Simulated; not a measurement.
# S: from a guess to a relaxed structure, part 3 of 4

Aim: relax a trial structure of S and see where it ends.

DFT PBE, scalar-relativistic, plane waves, PAW. The steps go on from the part before.

**4. Another rough relaxation**

The end of the coarse run is made exact in the group found at a tolerance of 0.06 Å and reduced to its primitive cell, now 1 atoms.

The input, input.yaml:

```yaml
crystal:
  lattice:
    - [2.6443048688, 0.0, 0.0]
    - [0.0, 2.6443048688, 0.0]
    - [0.0, 0.0, 2.4951538296]
  atoms:
    - { symbol: S, position: [0.0, 0.0, 0.0] }
basis:
  ecutwfc: 420
kpoints:
  mp_grid: { grid: [6, 6, 6] }
hamiltonian:
  xc: pbe
scf:
  occupations: { method: gaussian, width: 0.1 }
  lower_state_search: "off"
output:
  forces: true
  stress: true
  eigenvalues: true
relax:
  adjacent_minimum: "off"
  f_tol: 0.04
  max_steps: 70
  cell: { stress_tol: 0.4 }
```

Started as:

```sh
> dft run input.yaml --threads 1 --pin off --max-ram 2560MiB --backend cpu --events-out ev --progress --plain --runs-dir out
```

The log of the run, shortened:

```text
[...]
relax step   7: F+E_penalty+E_count = -901.50964734 eV  Δ(F+E_penalty+E_count) = -2.706e-4 eV  max|allowed force component| = 0.000e0 eV/Å  Δτ_max = 0.0000 Å  P = -0.136 GPa  Ω = 18.361 Å³  stress off target by 3.08e-1 GPa  SCF on the basis re-selected at this cell (its energy is not [...]
SCF converged after 3 iterations
Free energy (F): -901.509647 eV
[...]
E sigma→0 (E₀):  -901.508495 eV
[...]
--- Relaxed structure (6 steps of the walk, 6 accepted, 1 SCFs on fresh bases) ---
  F+E_penalty+E_count = -901.50964734 eV   max|allowed force component| = 0.000e0 eV/Å   (the final SCF, on the basis selected at the relaxed cell)
  cell:  # Å, volume = 18.3611 Å³
    - [2.85714516883132, -7.854258848366559e-34, 0.0]
    - [-7.854258848366559e-34, 2.85714516883132, 0.0]
    - [0.0, 0.0, 2.2492270141923987]
  atoms:
    - { symbol: S, position: [0.0, 0.0, 0.0] }
```

Wall time 7.3 s (1 thread of Intel Xeon at 2.50GHz (Skylake/Cascade Lake), shared host); peak memory 0.28 GiB.

**5. Final relaxation**

The end of the coarse run is made exact in the group found at a tolerance of 0.06 Å and reduced to its primitive cell.

The input, input.yaml:

```yaml
crystal:
  lattice:
    - [2.8571451688, 0.0, 0.0]
    - [0.0, 2.8571451688, 0.0]
    - [0.0, 0.0, 2.2492270142]
  atoms:
    - { symbol: S, position: [0.0, 0.0, 0.0] }
basis:
  ecutwfc: 420
kpoints:
  mp_grid: { grid: [20, 20, 24] }
hamiltonian:
  xc: pbe
scf:
  occupations: { method: gaussian, width: 0.1 }
output:
  forces: true
  stress: true
  eigenvalues: true
relax:
  adjacent_minimum: "off"
  f_tol: 0.01
  max_steps: 80
  cell: { stress_tol: 0.05 }
```

Started as:

```sh
> dft run input.yaml --threads 1 --pin off --max-ram 2560MiB --backend cpu --events-out ev --progress --plain --runs-dir out
```

The log of the run:

```text
Warning: RAYON_NUM_THREADS=1 ignored (pool sized by the plan → 1); use --threads N
[... 8 set-up lines as earlier in the session ...]
Crystal: 1 atoms, lattice volume = 18.361 Å³
Basis set: ecut = 420 eV, 355 PW (Γ), exchange–correlation on 40×40×32 points (8 copies of the dense FFT grid, shifted against one another)
Bands: 7, of which v1, the nominal top of the filled ones, is band 3 counted from 1 (2 counted from 0)
Symmetry: 16 space group operations
Space group: P4/mmm (ITA 123), of the structure as read, at distance tolerance 2.6e-5 Å
k-points: 858 of 9600
[... 6 set-up lines as earlier in the session ...]
SCF iter   1: F=—  HF=-901.377554 eV  |F-HF|=—  |Δ(HF+E_count)|=         —  Δρ=1.80e-3  dr2=3.50e-4  ethr=1.77e-3  ⟨swp⟩=6.1  Hψ=54121  notcnv=0
preconditioner: auto → none  [metal: Δε(μ)=0.007 eV  Ē_g=15.208 eV  σ=0.100 eV  W_gap=0.04  n_scr=4 (ndim 8)  ℏωp=21.2 eV  f_vac=0.000  D(μ)=0.62/eV (n_scr^D=4)  sad-step TF]
SCF iter   2: F=—  HF=-901.377781 eV  |F-HF|=—  |Δ(HF+E_count)|=   2.27e-4  Δρ=1.27e-3  dr2=1.74e-4  ethr=5.84e-6  ⟨swp⟩=2.4  Hψ=14757  notcnv=0
SCF iter   3: F=—  HF=-901.378027 eV  |F-HF|=—  |Δ(HF+E_count)|=   2.47e-4  Δρ=4.55e-4  dr2=3.45e-5  ethr=2.91e-6  ⟨swp⟩=2.2  Hψ=8404  notcnv=0
SCF iter   4: F=—  HF=-901.378154 eV  |F-HF|=—  |Δ(HF+E_count)|=   1.26e-4  Δρ=2.41e-4  dr2=8.22e-6  ethr=5.75e-7  ⟨swp⟩=1.0  Hψ=5964  notcnv=0
SCF iter   5: F=—  HF=-901.378154 eV  |F-HF|=—  |Δ(HF+E_count)|=   1.23e-7  Δρ=1.41e-4  dr2=2.97e-6  ethr=1.37e-7  ⟨swp⟩=2.2  Hψ=8371  notcnv=0
SCF iter   6: F=—  HF=-901.378153 eV  |F-HF|=—  |Δ(HF+E_count)|=   1.04e-6  Δρ=6.24e-5  dr2=5.71e-7  ethr=4.94e-8  ⟨swp⟩=1.0  Hψ=5925  notcnv=0
SCF iter   7: F=-901.378153 eV  HF=-901.378153 eV  |F-HF|=1.75e-8  |Δ(HF+E_count)|=   2.29e-7  Δρ=1.43e-5  dr2=3.03e-8  ethr=1.67e-9  ⟨swp⟩=3.1  Hψ=21611  notcnv=0
SCF 1 converged in 7 iterations: F = -901.378153 eV  dr2 = 3.03e-8
relax step   1: F+E_penalty+E_count = -901.37815257 eV  Δ(F+E_penalty+E_count) = +0.000e0 eV  max|allowed force component| = 0.000e0 eV/Å  Δτ_max = 0.0000 Å  P = +0.702 GPa  Ω = 18.361 Å³  (7 SCF iters, dr2 threshold 1.00e-7 eV, accepted)
Crystal: 1 atoms, lattice volume = 18.161 Å³
[... 2 set-up lines as earlier in the session ...]
iter 1 solved again at ethr=1.53e-6 eV; its pass at ethr=3.10e-3 eV (dr2=9.18e-5 eV) is discarded
SCF iter   1: F=—  HF=-901.382738 eV  |F-HF|=—  |Δ(HF+E_count)|=         —  Δρ=7.16e-4  dr2=4.14e-5  ethr=1.53e-6  ⟨swp⟩=3.0  Hψ=61036  notcnv=0
preconditioner: auto → none  [metal: Δε(μ)=0.009 eV  Ē_g=15.232 eV  σ=0.100 eV  W_gap=0.05  n_scr=4 (ndim 8)  ℏωp=21.3 eV  f_vac=0.000  D(μ)=0.64/eV (n_scr^D=4)]
SCF iter   2: F=—  HF=-901.382882 eV  |F-HF|=—  |Δ(HF+E_count)|=   1.44e-4  Δρ=3.48e-4  dr2=9.94e-6  ethr=6.91e-7  ⟨swp⟩=1.0  Hψ=6006  notcnv=0
SCF iter   3: F=-901.382886 eV  HF=-901.382886 eV  |F-HF|=1.83e-8  |Δ(HF+E_count)|=   4.23e-6  Δρ=1.43e-5  dr2=2.20e-8  ethr=1.67e-9  ⟨swp⟩=4.6  Hψ=31609  notcnv=0
SCF 2 converged in 3 iterations: F = -901.382886 eV  dr2 = 2.20e-8
relax step   2: F+E_penalty+E_count = -901.38288625 eV  Δ(F+E_penalty+E_count) = -4.734e-3 eV  max|allowed force component| = 0.000e0 eV/Å  Δτ_max = 0.0000 Å  P = +0.858 GPa  Ω = 18.161 Å³  energy of the carried Pulay correction = +7.171e-6 eV  (3 SCF iters, dr2 threshold 1.00e-7 eV, accepted)
Crystal: 1 atoms, lattice volume = 18.002 Å³
Basis set: ecut = 420 eV, 347 PW (Γ), exchange–correlation on 40×40×32 points (8 copies of the dense FFT grid, shifted against one another)
iter 1 solved again at ethr=2.40e-6 eV; its pass at ethr=3.10e-3 eV (dr2=1.44e-4 eV) is discarded
SCF iter   1: F=—  HF=-901.387986 eV  |F-HF|=—  |Δ(HF+E_count)|=         —  Δρ=9.17e-4  dr2=7.18e-5  ethr=2.40e-6  ⟨swp⟩=2.7  Hψ=60169  notcnv=0
preconditioner: auto → none  [metal: Δε(μ)=0.001 eV  Ē_g=15.247 eV  σ=0.100 eV  W_gap=0.01  n_scr=4 (ndim 8)  ℏωp=21.4 eV  f_vac=0.000  D(μ)=0.67/eV (n_scr^D=4)]
SCF iter   2: F=—  HF=-901.388113 eV  |F-HF|=—  |Δ(HF+E_count)|=   1.28e-4  Δρ=4.02e-4  dr2=1.23e-5  ethr=1.20e-6  ⟨swp⟩=1.0  Hψ=6023  notcnv=0
SCF iter   3: F=—  HF=-901.388116 eV  |F-HF|=—  |Δ(HF+E_count)|=   2.26e-6  Δρ=4.43e-5  dr2=1.65e-7  ethr=2.05e-7  ⟨swp⟩=1.6  Hψ=7056  notcnv=0
SCF iter   4: F=-901.388116 eV  HF=-901.388116 eV  |F-HF|=1.19e-10  |Δ(HF+E_count)|=   8.02e-8  Δρ=1.54e-6  dr2=2.02e-10  ethr=1.67e-9  ⟨swp⟩=4.4  Hψ=21470  notcnv=0
SCF 3 converged in 4 iterations: F = -901.388116 eV  dr2 = 2.02e-10
relax step   3: F+E_penalty+E_count = -901.38811576 eV  Δ(F+E_penalty+E_count) = -5.230e-3 eV  max|allowed force component| = 0.000e0 eV/Å  Δτ_max = 0.0000 Å  P = +0.947 GPa  Ω = 18.002 Å³  energy of the carried Pulay correction = +1.240e-5 eV  (4 SCF iters, dr2 threshold 1.00e-7 eV, accepted)
[... from here on, the SCF cycles and remarks between the steps are left out ...]
relax step   4: F+E_penalty+E_count = -901.43545529 eV  Δ(F+E_penalty+E_count) = -4.734e-2 eV  max|allowed force component| = 0.000e0 eV/Å  Δτ_max = 0.0000 Å  P = +1.506 GPa  Ω = 17.198 Å³  energy of the carried Pulay correction = +3.502e-5 eV  (5 SCF iters, dr2 threshold 1.00e-7 eV, accepted)
relax step   5: F+E_penalty+E_count = -901.45452977 eV  Δ(F+E_penalty+E_count) = -1.907e-2 eV  max|allowed force component| = 0.000e0 eV/Å  Δτ_max = 0.0000 Å  P = +2.791 GPa  Ω = 16.704 Å³  energy of the carried Pulay correction = +4.423e-5 eV  (5 SCF iters, dr2 threshold 1.00e-7 eV, accepted)
relax step   6: F+E_penalty+E_count = -901.45186002 eV  Δ(F+E_penalty+E_count) = +2.670e-3 eV  max|allowed force component| = 0.000e0 eV/Å  Δτ_max = 0.0000 Å  P = -3.460 GPa  Ω = 18.010 Å³  energy of the carried Pulay correction = -3.173e-5 eV  (5 SCF iters, dr2 threshold 1.00e-7 eV, rejected (line search))
relax step   7: F+E_penalty+E_count = -901.46034587 eV  Δ(F+E_penalty+E_count) = -5.816e-3 eV  max|allowed force component| = 0.000e0 eV/Å  Δτ_max = 0.0000 Å  P = +0.247 GPa  Ω = 17.167 Å³  energy of the carried Pulay correction = +1.509e-5 eV  (6 SCF iters, accepted)
relax step   8: F+E_penalty+E_count = -901.46196459 eV  Δ(F+E_penalty+E_count) = -1.619e-3 eV  max|allowed force component| = 0.000e0 eV/Å  Δτ_max = 0.0000 Å  P = +0.229 GPa  Ω = 17.166 Å³  energy of the carried Pulay correction = +8.828e-6 eV  (4 SCF iters, dr2 threshold 1.00e-7 eV, accepted)
relax step   9: F+E_penalty+E_count = -901.46207043 eV  Δ(F+E_penalty+E_count) = -1.058e-4 eV  max|allowed force component| = 0.000e0 eV/Å  Δτ_max = 0.0000 Å  P = +0.032 GPa  Ω = 17.210 Å³  energy of the carried Pulay correction = +4.796e-6 eV  (3 SCF iters, dr2 threshold 1.00e-7 eV, accepted)
relax step  10: F+E_penalty+E_count = -901.46294859 eV  Δ(F+E_penalty+E_count) = -8.782e-4 eV  max|allowed force component| = 0.000e0 eV/Å  Δτ_max = 0.0000 Å  P = +0.099 GPa  Ω = 17.210 Å³  stress off target by 2.54e-1 GPa  SCF on the basis re-selected at this cell (its energy is not comparable with the rows above)  (5 SCF iters)
relax step  11: F+E_penalty+E_count = -901.46300301 eV  Δ(F+E_penalty+E_count) = -5.442e-5 eV  max|allowed force component| = 0.000e0 eV/Å  Δτ_max = 0.0000 Å  P = +0.023 GPa  Ω = 17.230 Å³  energy of the carried Pulay correction = -9.283e-7 eV  (3 SCF iters, dr2 threshold 1.00e-7 eV, accepted)
iter 1 solved again at ethr=7.06e-7 eV; its pass at ethr=3.10e-3 eV (dr2=4.23e-5 eV) is discarded
SCF iter   1: F=—  HF=-901.462890 eV  |F-HF|=—  |Δ(HF+E_count)|=         —  Δρ=2.48e-5  dr2=3.84e-8  ethr=7.06e-7  ⟨swp⟩=2.4  Hψ=70052  notcnv=0
eigensolver tolerance schedule: the retry pair's looser diagonalisation over-reported the residual by 1102.47 of it (diagonalisation noise at 0.34 of the residual, at the tolerance the schedule requests for it); recorded, not acted on — ethr = c·dr2/N_el stays at c = 1.0e-1
preconditioner: auto → none  [metal: Δε(μ)=0.009 eV  Ē_g=15.235 eV  σ=0.100 eV  W_gap=0.05  n_scr=0 (ndim 8)  ℏωp=21.9 eV  f_vac=0.000  D(μ)=0.49/eV (n_scr^D=0)]
SCF iter   2: F=—  HF=-901.463004 eV  |F-HF|=—  |Δ(HF+E_count)|=   1.14e-4  Δρ=1.32e-5  dr2=1.08e-8  ethr=6.39e-10  ⟨swp⟩=2.2  Hψ=8593  notcnv=0
SCF iter   3: F=—  HF=-901.463004 eV  |F-HF|=—  |Δ(HF+E_count)|=   9.63e-9  Δρ=1.02e-6  dr2=6.23e-11  ethr=1.80e-10  ⟨swp⟩=2.0  Hψ=8157  notcnv=0
SCF iter   4: F=-901.463004 eV  HF=-901.463004 eV  |F-HF|=4.66e-12  |Δ(HF+E_count)|=  8.64e-12  Δρ=3.99e-7  dr2=7.40e-12  ethr=1.00e-12  ⟨swp⟩=5.1  Hψ=19430  notcnv=0
SCF 12 converged in 4 iterations: F = -901.463004 eV  dr2 = 7.40e-12
relax step  12: F+E_penalty+E_count = -901.46300396 eV  Δ(F+E_penalty+E_count) = -9.527e-7 eV  max|allowed force component| = 0.000e0 eV/Å  Δτ_max = 0.0000 Å  P = +0.023 GPa  Ω = 17.230 Å³  stress off target by 3.32e-2 GPa  SCF on the basis re-selected at this cell (its energy is not comparable with the rows above)  (4 SCF iters)
basis re-selected at this cell: Δ(F+E_penalty+E_count) = -9.527e-7 eV, ΔP = +0.000 GPa vs the last step (what re-selecting the basis moved, of the pressure what is left beyond the Pulay correction that the steps carried, after the strain that the cell walked since its last selection, with what the two solves' SCF thresholds leave and, on support functions, any second-order correction that the steps lacked; it is no measure of the basis error at this ecutwfc). This SCF's stress stands 3.32e-2 GPa from its target on what of the cell is left free (relax.cell.stress_tol is 5.00e-2 GPa) and its largest allowed force component is 0.00e0 eV/Å (relax.f_tol is 1.00e-2 eV/Å): within both
SCF converged after 4 iterations
Free energy (F): -901.463004 eV
Harris-Foulkes:  -901.463004 eV  (|F-HF|=4.66e-12)
Internal energy: -901.460565 eV  (E = F + TS)
E sigma→0 (E₀):  -901.461784 eV
Entropy (-TS):   -0.002439 eV (-2.439 meV/atom)
Fermi energy:    8.382473 eV
--- Per-component energies (eV) ---
  E_band       = 8.481523
  E_kinetic    = 104.132049
  E_local      = -74.292131  (includes V_loc(G=0)·N_el)
  E_nonlocal   = 29.526520
  E_hartree    = 20.091744
  E_xc         = -96.106766
  E_vxc        = -86.177895  (∫ρ·V_xc dr)
  E_paw        = -600.104659  (= ΣΔE_a)
  E_vpaw       = -4.890501  (= ΣTr[D̂ρ^β])
  E_aug_tail   = 0.000002  (compensation charges beyond the density's cutoff)
  E_ewald      = -284.707323
  E_smearing   = -0.002439  (= −TS)
  E_closure    = 0.000000  (closes the sum)
  Σ components = -901.463004   (vs F -901.463004, Δ=0.00e0)
--- Forces (eV/Å), atoms counted from 1 ---
  atom   1  S      0.00000000     0.00000000     0.00000000
  max |Σ_I F_I| component: 0.00e0 eV/Å
--- Stress (GPa, compression-positive) ---
        0.017330       0.000000       0.000000
        0.000000       0.017330       0.000000
        0.000000       0.000000       0.033207
  P = ⅓ Tr σ = 0.0226 GPa (0.226 kbar)
--- Band table (eV; the first three rows and the last of 858) ---
  k-point 0: bands = ["-8.5690", "9.5415", "9.9999", "9.9999", "15.5331", "15.6691", "18.7008"]
  k-point 1: bands = ["-8.5397", "9.2286", "10.0193", "10.0193", "15.6932", "15.8311", "18.7913"]
  k-point 2: bands = ["-8.4523", "8.4465", "10.0768", "10.0768", "15.7648", "16.5331", "19.0949"]
  k-point 857: bands = ["-0.2140", "4.4962", "4.4962", "4.8148", "13.9349", "14.1551", "14.1551"]
--- Relaxed structure (10 steps of the walk, 9 accepted, 2 SCFs on fresh bases) ---
  F+E_penalty+E_count = -901.46300396 eV   max|allowed force component| = 0.000e0 eV/Å   (the final SCF, on the basis selected at the relaxed cell)
  cell:  # Å, volume = 17.2295 Å³
    - [2.568749481254197, -1.6164980814568424e-33, 0.0]
    - [-1.6164980814568424e-33, 2.568749481254197, 0.0]
    - [0.0, 0.0, 2.6111381671452305]
  atoms:
    - { symbol: S, position: [0.0, 0.0, 0.0] }
```

Run time: 3.9 min. Hardware: 1 thread of Intel Xeon at 2.50GHz (Skylake/Cascade Lake), shared host; peak memory 0.46 GiB.

Step by step:

| step | E - E(step 1) (eV/cell) | largest force component (eV/Å) | pressure (GPa) | volume (Å³) |
| --- | --- | --- | --- | --- |
| 1 | 0.0000 | 0.0000 | 0.70 | 18.36 |
| 2 | -0.0047 | 0.0000 | 0.86 | 18.16 |
| 3 | -0.0100 | 0.0000 | 0.95 | 18.00 |
| 4 | -0.0573 | 0.0000 | 1.51 | 17.20 |
| 5 | -0.0764 | 0.0000 | 2.79 | 16.70 |
| 6 | -0.0737 | 0.0000 | -3.46 | 18.01 |
| 7 | -0.0822 | 0.0000 | 0.25 | 17.17 |
| 8 | -0.0838 | 0.0000 | 0.23 | 17.17 |
| 9 | -0.0839 | 0.0000 | 0.03 | 17.21 |
| 10 | -0.0848 | 0.0000 | 0.10 | 17.21 |
| 11 | -0.0848 | 0.0000 | 0.02 | 17.23 |
| 12 | -0.0849 | 0.0000 | 0.02 | 17.23 |

Step 1 is the start. Steps 10, 12 each repeat the geometry before them on a plane-wave basis chosen anew, so the energy can jump there without any move. Step 6 was tried and not accepted.

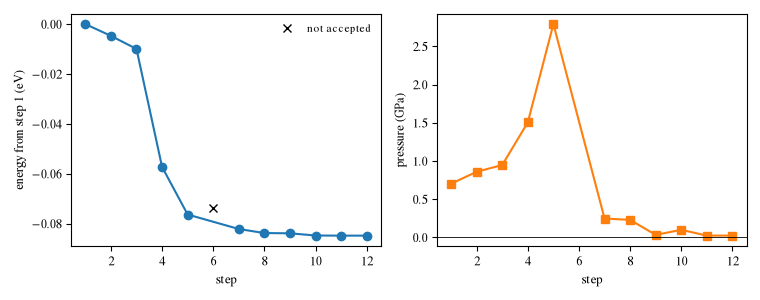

Energy and pressure along the relaxation.

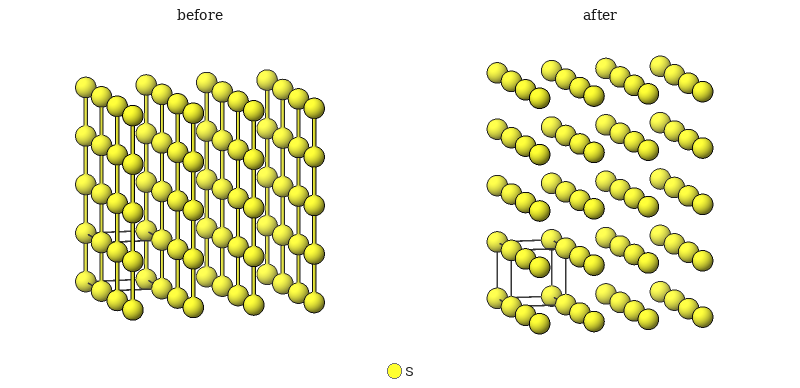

The structure before (left) and after (right) the relaxation, drawn at the same scale.

|  | before | after | change |
| --- | --- | --- | --- |
| a (Å) | 2.857 | 2.569 | -10.1 % |
| b (Å) | 2.857 | 2.569 | -10.1 % |
| c (Å) | 2.249 | 2.611 | +16.1 % |
| volume (Å³/atom) | 18.36 | 17.23 | -6.2 % |
| shortest distance (Å) | 2.249 | 2.569 | +14.2 % |
| space group (0.01 Å) | P4/mmm | P4/mmm | same |

The run keeps the 16 symmetry operations of the start, so it could not have lowered the symmetry.

(Part 3 of 4 ends here.)
